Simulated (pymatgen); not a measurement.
# Li₃Fe₂S₄ in two crystal structures

Li₃Fe₂S₄ is shown here in two structures: monoclinic C2/c with a = 11.430 Å, b = 8.891 Å, c = 6.231 Å and β = 90.2°, and orthorhombic Pnma with a = 6.144 Å, b = 10.279 Å and c = 9.855 Å; both cells were computed by DFT. Both X-ray powder patterns were calculated from the crystal structure from 2° to 16° for Mo Kα₁ radiation (0.7093 Å) (kinematic theory, neutral, spherical atoms, the atoms at rest). Lines under 0.5 % of the strongest are left out.

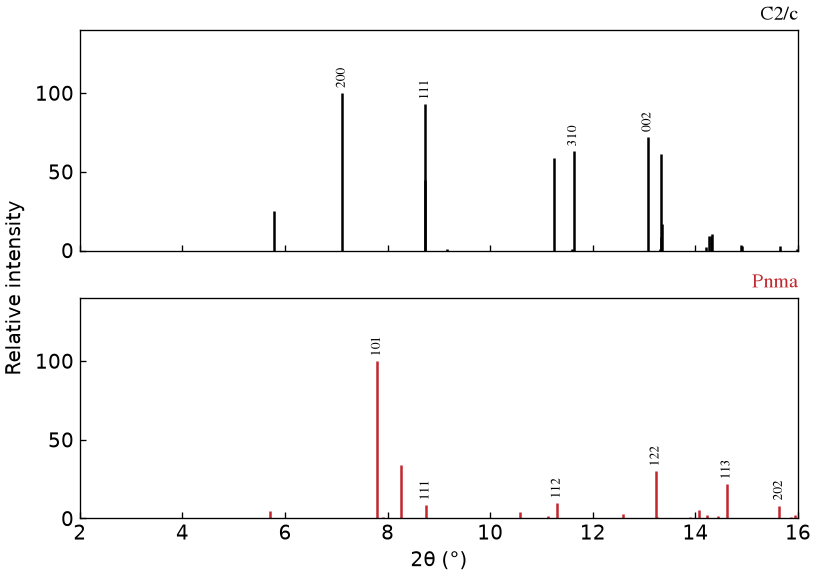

A line at 7.12° (100 %) points to C2/c: Pnma has none within 0.6° of it. A line at 7.80° (100 %) points to Pnma: C2/c has none within 0.6° of it. The C2/c form takes 17.6 Å³ an atom, the Pnma form 17.3 Å³. The simulation doesn't tell which of the two is stable.

Wall times of the underlying runs (pymatgen, X-ray powder pattern, Li3Fe2S4): 2 runs, 1.5 s each, on 1 thread of Arm Neoverse V1, shared host.
